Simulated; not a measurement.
# Phonons of NaCl

NaCl, cubic, space group Fm3̄m (No. 225), with a = 5.464 Å. The plot shows phonons computed with LDA from displaced atoms in supercells that cover a 6 × 6 × 6 mesh of wavevectors (a plane-wave cutoff of 420 eV and 6 × 6 × 6 k-points for the unit cell), at the computed lattice constants.

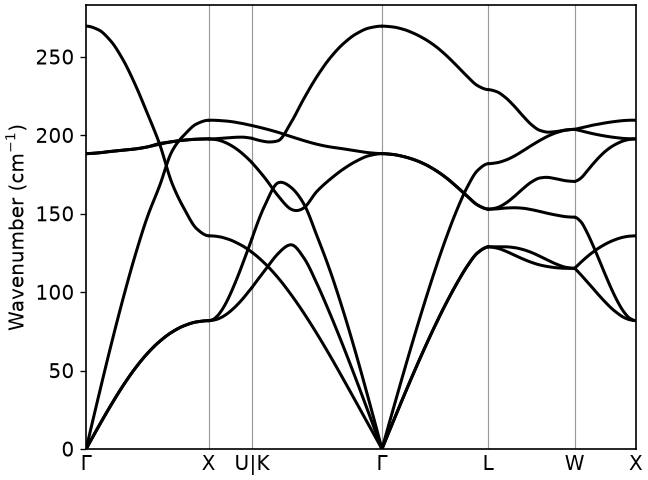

With two atoms in the primitive cell there are six branches, three of them acoustic. The highest frequency on these lines is 270 cm⁻¹, at Γ. Along Γ–X, for example, the two lowest branches coincide: they are the transverse acoustic pair, which reaches 81.8 cm⁻¹ at X. The slopes of the acoustic branches next to Γ give speeds of sound towards X of 2.3 km/s for the two transverse waves and 5.4 km/s for the longitudinal one. The LO–TO splitting is included. It puts the highest mode at Γ, approached from X, at 270 cm⁻¹; without it all modes there would lie at 188 cm⁻¹ or below.

Cost of the run (finite-displacement phonons and thermal conductivity, LDA, NaCl, 2 atoms in the unit cell, k-mesh 6×6×6, cutoff 420 eV, q-mesh 6×6×6, third-order supercell 3×3×3, dense mesh 19×19×19): 39 min of wall time on 8 threads of Arm Neoverse N1, shared host.
